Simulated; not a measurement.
# LiNO3 (R-3m): convergence test of the plane-wave cutoff, by script

The task is a convergence test of the plane-wave cutoff, for LiNO3 (R-3m).

Computed with an electronic-structure code, driven from Python. Level of theory: DFT LDA, plane waves, PAW.

## (1) Starting point

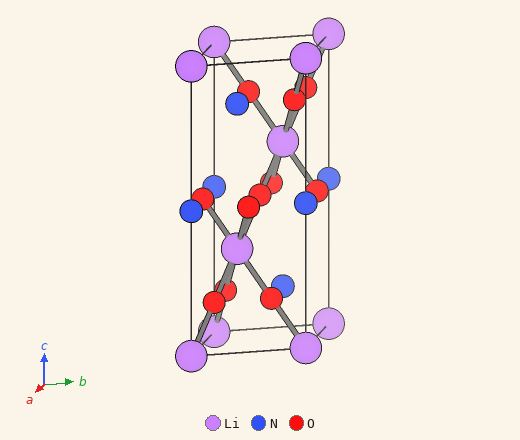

The starting structure, viewed slightly off an axis; lithium purple, nitrogen blue, oxygen red. The cell is the conventional one. Atoms on cell faces are repeated.

The script holds or builds the structure itself.

## (2) Script

The input, lino3_ecut.py:

```python
import warnings

import dft as az
from ase import Atoms
import pandas as pd

warnings.simplefilter("ignore", az.DeckWarning)

atoms = Atoms(
    ["Li", "N", "O", "O", "O"],
    scaled_positions=[
        (0.0, 0.0, 0.0),
        (0.5, 0.5, 0.5),
        (0.0, 0.0, 0.5),
        (0.5, 0.0, 0.0),
        (0.0, 0.5, 0.0),
    ],
    cell=[
        (2.06132186, 1.19010473, 3.35612709),
        (-2.06132186, 1.19010473, 3.35612709),
        (0.0, -2.38020947, 3.35612709),
    ],
    pbc=True,
)
structure = az.Crystal.from_ase(atoms)

calc = (
    structure.calculation()
    .kpoints(5, 5, 5)
    .scf(tolerance=1e-07)
    .functional(az.Functional.LDA)
    .occupations("methfessel_paxton", width=0.01)
    .forces()
    .stress()
)

rows = []
for value in [250, 350, 450, 550, 650]:
    summary = calc.basis(value).run(threads=1, backend="cpu").report
    rows.append((value, summary["free_energy_ev"] / len(summary["lattice"]["sites"]), summary["n_iterations"], sum(summary["stress_gpa"][i][i] for i in range(3)) / 3, max(abs(f) for row in summary["forces_ev_ang"] for f in row), summary["n_pw"]))

table = pd.DataFrame(rows, columns=["cutoff (eV)", "F/atom (eV)", "iterations", "P (GPa)", "max force (eV/A)", "plane waves"])
print(table.round(5).to_string(index=False))

for row in rows[:-1]:
    shift = 1000 * (row[1] - rows[-1][1])
    print(f"{row[0]}: {shift:+.2f} meV/atom" + ("  (within 2 meV)" if abs(shift) < 2 else ""))
```

## (3) The calls as engine input

The package turns the script's settings into the engine's input (first run):

```yaml
crystal:
  lattice:
    - [2.06132186, 1.19010473, 3.35612709]
    - [-2.06132186, 1.19010473, 3.35612709]
    - [0.0, -2.38020947, 3.35612709]
  atoms:
    - { symbol: Li, position: [0.0, 0.0, 0.0] }
    - { symbol: "N", position: [0.49999999999999994, 0.49999999999999994, 0.49999999999999994] }
    - { symbol: O, position: [0.0, 0.0, 0.5] }
    - { symbol: O, position: [0.5, 0.0, 0.0] }
    - { symbol: O, position: [0.0, 0.5, 0.0] }
basis:
  ecutwfc: 250.0
kpoints:
  mp_grid:
    grid: [5, 5, 5]
hamiltonian:
  xc: lda
scf:
  convergence:
    dr2_threshold: 1.0e-07
  occupations:
    method: methfessel_paxton
    width: 0.01
output:
  forces: true
  stress: true
```

## (4) Running it

Started as:

```console
$ python lino3_ecut.py
```

The program printed:

```text
 cutoff (eV)  F/atom (eV)  iterations   P (GPa)  max force (eV/A)  plane waves
         250   -443.98644          14 -10.23510               0.0          459
         350   -445.35004          12 -12.55416               0.0          725
         450   -445.42446          14 -12.35318               0.0         1067
         550   -445.42650          14 -12.35708               0.0         1459
         650   -445.42669          13 -12.36243               0.0         1837
250: +1440.25 meV/atom
350: +76.65 meV/atom
450: +2.22 meV/atom
550: +0.19 meV/atom  (within 2 meV)
```

Run time: 9.9 s. Hardware: 1 thread, shared host.

## (5) What changed from run to run

The engine's inputs for some of the other runs:

Run 2, against run 1:

```diff
@@ -13 +13 @@
-  ecutwfc: 250.0
+  ecutwfc: 350.0
```

Run 3, against run 1:

```diff
@@ -13 +13 @@
-  ecutwfc: 250.0
+  ecutwfc: 450.0
```

Run 5, against run 1:

```diff
@@ -13 +13 @@
-  ecutwfc: 250.0
+  ecutwfc: 650.0
```

Lines on the test bed's own set-up are left out of the output.

## (6) What each run gave

One row for each of the 5 runs:

```
run  cutoff (eV)  energy from run 5 (meV/atom)  pressure (GPa)  SCF cycles  CPU time (s)
  1          250                       1440.25          -10.24          14          0.95
  2          350                         76.65          -12.55          12           1.1
  3          450                          2.22          -12.35          14           1.4
  4          550                          0.19          -12.36          14           2.1
  5          650                          0.00          -12.36          13           2.9
```

Energies are free energies F = E - TS of the smeared occupations. 

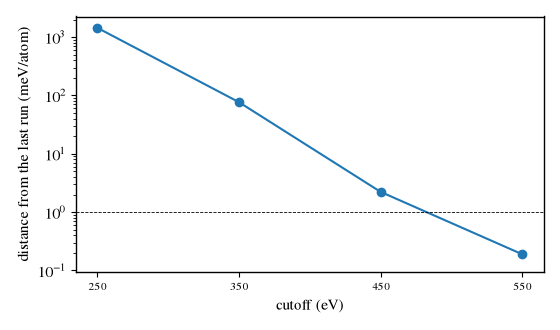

How far each run lies from the last one; the dashed line marks 1 meV/atom.

## (7) Results

```
                              quantity           value
                         runs compared               5
       last run but one, from the last  +0.19 meV/atom
within 5 meV/atom of the last run from             450
```

Runs 1, 2: each has a cutoff under the recommended one, so what rests on them isn't a property of the system. From 550 eV on it stays within 2 meV an atom of the value at 650 eV; the first row (250 eV) is off by 1440.2 meV and the last but one by 0.19 meV. The energy falls steadily, as expected when plane waves are added. The pressure moves from -10.24 to -12.36 GPa (the program's stress holds a Pulay correction, so it settles early). Reading the output:
- The mesh is modest for a metal, so energies can be off by several to tens of meV an atom and pressures by half a GPa or more; differences at equal mesh fare better.
- The program warned that this SCF threshold is loose for forces or stresses.
- Forces vanish by symmetry here and test nothing.
- Pressure is positive in compression.
- This cell is a computed structure, which may not be the phase found in nature.
- Shifts are counted from the last row, which is itself no proven limit.
